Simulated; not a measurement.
# Bi$_{2}$Te$_{3}$: 6 runs along one coordinate

System: Bi$_{2}$Te$_{3}$ (R-3m, 5 atoms in the cell).
Method: Kohn-Sham DFT of a periodic cell, PBE, SPMS NC, no spin polarisation.

The 6 runs differ only in the geometry, by an even scaling of the cell at fixed fractional positions. The structure derives from an entry of the Crystallography Open Database.

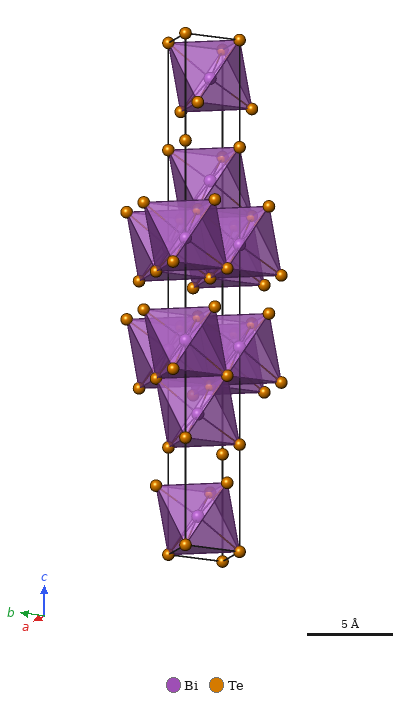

Figure 1. The structure of run 4 (polyhedral view of the cell 3 times as large as that of the calculation, set on its symmetry axes, seen at an oblique angle; polyhedra are completed across the faces of the cell).

**Input of run 4**
```yaml
crystal:
  lattice:
    - [2.2075236021, 1.2745143459, 10.2329909245]
    - [-2.2075236021, 1.2745143459, 10.2329909245]
    - [0.0, -2.5490286918, 10.2329909245]
  atoms:
    - { symbol: Bi, position: [0.6, 0.6, 0.6] }
    - { symbol: Bi, position: [0.4, 0.4, 0.4] }
    - { symbol: Te, position: [0.7905, 0.7905, 0.7905] }
    - { symbol: Te, position: [0.2095, 0.2095, 0.2095] }
    - { symbol: Te, position: [0.0, 0.0, 0.0] }
hamiltonian:
  xc: pbe
  pseudopotentials: { kind: nc, source: spms }
kpoints:
  mp_grid: { grid: [7, 7, 7] }
scf:
  occupations: { method: fermi_dirac, width: 0.05 }
output:
  forces: true
  stress: true
  eigenvalues: true
```

Command:
```bash
dft run input.yaml --threads 2 --pin off --max-ram 5120MiB --backend cpu --events-out ev --progress --plain --runs-dir out
```

Run 3 differs from it as follows:
```diff
-    - [2.2075236021, 1.2745143459, 10.2329909245]
-    - [-2.2075236021, 1.2745143459, 10.2329909245]
-    - [0.0, -2.5490286918, 10.2329909245]
+    - [2.193, 1.2661291403, 10.1656666667]
+    - [-2.193, 1.2661291403, 10.1656666667]
+    - [0.0, -2.5322582807, 10.1656666667]
```

**Results, with one run withheld**

```tsv
run	volume per atom (Å³)	free energy per atom, from the lowest run given (meV)	pressure (GPa)	gap on the mesh (eV)
1	31.839	56.84	5.93	0.24
2	32.517	34.90	4.47	0.26
3	33.871	?	?	?
4	34.549	1.88	0.93	0.29
5	35.226	0.00	−0.02	0.30
6	35.904	1.92	−0.87	0.31
```

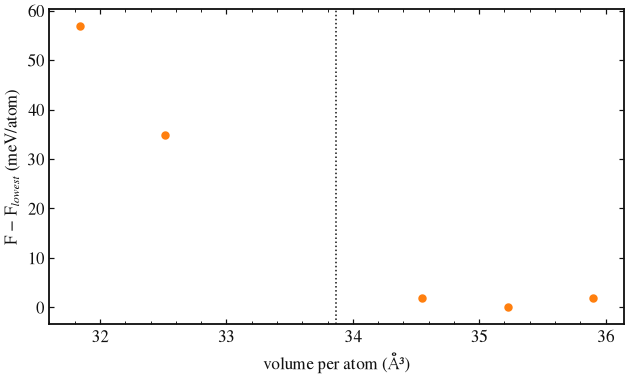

Figure 2. Free energy per atom of the runs given; the dotted line marks run 3.

Estimate the energy of run 3 from the others.

A cubic polynomial in V^(−2/3) (the Birch–Murnaghan form), fitted to the 5 runs given, misses them by under 0.01 meV per atom. With x = V^(−2/3) − 0.09538 Å⁻², it reads F = 7.0837 + 6196.4 x + 1.3631e+06 x² + 3.7642e+06 x³ (meV per atom). At run 3 it gives 8.01 meV per atom, and the run itself gives 7.99. The slope of the fit gives a pressure −dF/dV of 1.99 GPa there, and the run prints 1.98 GPa. The fit has its minimum at 35.211 Å³ per atom, where V d²F/dV² gives 46.9 GPa. Cell shape and fractional positions are held, so this is the stiffness under even scaling; the relaxed bulk modulus wasn't computed and can be far lower in a crystal of layers, chains or molecules like this one. The gap on the mesh goes, without turning, from 0.24 eV in run 1 to 0.31 eV in run 6; run 3 has 0.28 eV. These are gaps of this functional on this mesh, which can miss the band edges; they aren't the measured gap.

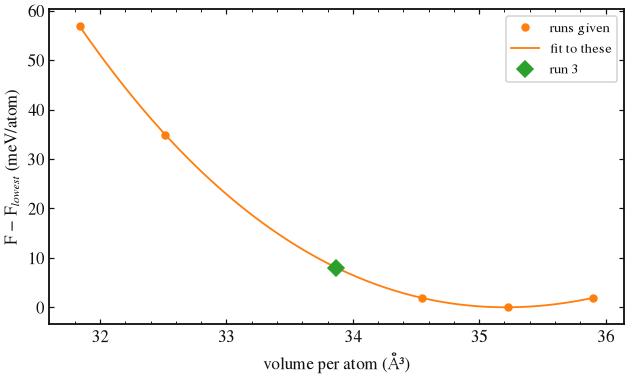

Figure 3. The fit and the withheld run.

**Output, shortened to warnings, some set-up lines, iterations and results (run 3)**
```
Basis set: ecut = 680.2846561497 eV, 6865 PW (Γ), FFT grids on a1−a3, a2−a3, a3, exchange–correlation on 80×80×180 points (8 copies of the dense FFT grid, shifted against one another)
Symmetry: 12 space group operations
k-points: 44 of 343
Initial density: superposition of atomic densities (chi_scale 0.1, normalization cell, long waves kept (reshape's long-wave potential 0.07 eV rms))
[...]
SCF iter   1: F=—  HF=-12295.602760 eV  |F-HF|=—  |Δ(HF+E_count)|=         —  Δρ=1.59e-2  dr2=6.53e-1  ethr=3.10e-3  ⟨swp⟩=8.2  Hψ=8136  notcnv=0  defer=1
SCF iter   2: F=—  HF=-12295.500836 eV  |F-HF|=—  |Δ(HF+E_count)|=   1.02e-1  Δρ=8.39e-3  dr2=1.39e-1  ethr=8.38e-4  ⟨swp⟩=2.0  Hψ=2712  notcnv=0  defer=56
SCF iter   3: F=—  HF=-12295.493785 eV  |F-HF|=—  |Δ(HF+E_count)|=   7.05e-3  Δρ=2.02e-3  dr2=8.64e-3  ethr=1.78e-4  ⟨swp⟩=2.5  Hψ=2661  notcnv=0  defer=59
SCF iter   4: F=—  HF=-12295.497244 eV  |F-HF|=—  |Δ(HF+E_count)|=   3.46e-3  Δρ=8.51e-4  dr2=1.04e-2  ethr=1.11e-5  ⟨swp⟩=2.5  Hψ=3197  notcnv=0  defer=59
SCF iter   5: F=—  HF=-12295.496440 eV  |F-HF|=—  |Δ(HF+E_count)|=   8.04e-4  Δρ=2.15e-4  dr2=1.23e-4  ethr=1.11e-5  ⟨swp⟩=1.9  Hψ=2200  notcnv=0  defer=59
SCF iter   6: F=—  HF=-12295.496543 eV  |F-HF|=—  |Δ(HF+E_count)|=   1.03e-4  Δρ=6.36e-5  dr2=9.76e-6  ethr=1.58e-7  ⟨swp⟩=2.9  Hψ=4027  notcnv=0  defer=59
SCF iter   7: F=—  HF=-12295.496697 eV  |F-HF|=—  |Δ(HF+E_count)|=   1.54e-4  Δρ=1.62e-5  dr2=6.52e-7  ethr=1.25e-8  ⟨swp⟩=2.9  Hψ=4410  notcnv=0  defer=59
SCF iter   8: F=-12295.496698 eV  HF=-12295.496698 eV  |F-HF|=3.85e-8  |Δ(HF+E_count)|=   7.85e-7  Δρ=3.40e-6  dr2=2.54e-8  ethr=1.28e-10  ⟨swp⟩=16.7  Hψ=12982  notcnv=0
SCF 1 converged in 8 iterations: F = -12295.496698 eV  dr2 = 2.54e-8
SCF converged after 8 iterations
Free energy (F): -12295.496698 eV
Harris-Foulkes:  -12295.496698 eV  (|F-HF|=3.85e-8)
Internal energy: -12295.496526 eV  (E = F + TS)
E sigma→0 (E₀):  -12295.496612 eV
Entropy (-TS):   -0.000172 eV (-0.034 meV/atom)
Fermi energy:    10.266125 eV
--- Per-component energies (eV) ---
  E_band       = -929.917701
  E_kinetic    = 5583.613124
  E_local      = -7972.552466  (includes V_loc(G=0)·N_el)
  E_nonlocal   = -2136.408081
  E_hartree    = 2688.425789
  E_xc         = -2816.551219
  E_vxc        = -1781.420632  (∫ρ·V_xc dr)
  E_ewald      = -7642.023672
  E_smearing   = -0.000172  (= −TS)
  E_closure    = -0.000000  (closes the sum)
  Σ components = -12295.496698   (vs F -12295.496698, Δ=0.00e0)
--- Forces (eV/Å), atoms counted from 1 ---
  atom   1  Bi     0.00000000     0.00000000    -0.02152373
  atom   2  Bi     0.00000000    -0.00000000     0.02152373
  atom   3  Te     0.00000000     0.00000000    -0.01779019
  atom   4  Te     0.00000000    -0.00000000     0.01779019
  atom   5  Te     0.00000000    -0.00000000    -0.00000000
  max |Σ_I F_I| component: 6.94e-18 eV/Å
--- Stress (GPa, compression-positive) ---
        2.066012       0.000000      -0.000000
        0.000000       2.066012       0.000000
       -0.000000       0.000000       1.815900
  P = ⅓ Tr σ = 1.9826 GPa (19.826 kbar)
```

Notes: Spin–orbit coupling is left out, which matters for Bi.

Cost: 6 timed runs behind this (PBE single point; inputs of 5 atoms) took 6.3 to 7.4 s of wall time each (median 7 s), on 2 threads of Intel Xeon 6975P-C (Granite Rapids). The hosts were shared, and the program was a development build.
